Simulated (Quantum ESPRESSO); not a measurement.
# Counting the atoms in a cell of TlI

TlI, cubic, space group Pm3̄m (No. 221), with a = 4.155 Å. Cell and atoms were relaxed with vdW-DF in Quantum ESPRESSO.

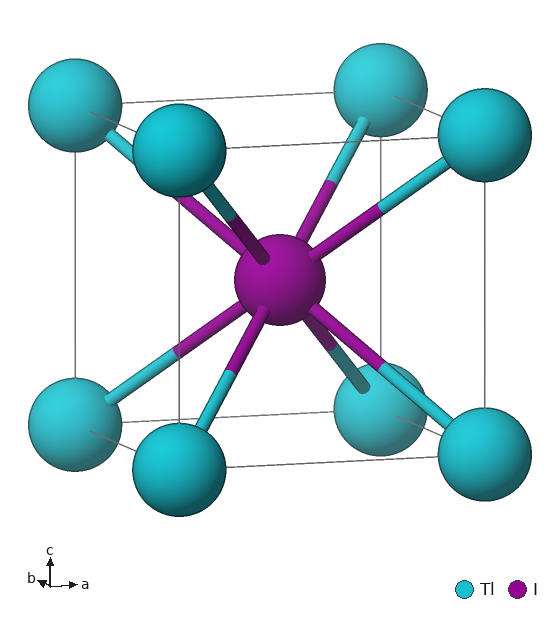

An atom on a face belongs half to this cell, one on an edge a quarter and one at a corner an eighth, since the neighbouring cells share it. That gives:

```
element        place  drawn  share of each  atoms
     Tl  at a corner      8            1/8      1
      I       inside      1              1      1
```

So the cell holds 1 Tl and 1 I, which is one formula unit of TlI.

Its volume is 71.74 Å³ and the atoms in it weigh 331.28 u, so the density is 331.28 × 1.6605 / 71.74 = 7.67 g/cm³.

Cost of the run (Quantum ESPRESSO's pw.x, cell relaxation, vdW-DF-cx, TlI, 2 atoms, k-mesh 6×6×6, cutoff 612.3 eV): 89 s of wall time on 4 MPI ranks of Intel Xeon at 2.30GHz, shared host.

[This study's Quantum ESPRESSO runs used version 7.5.]
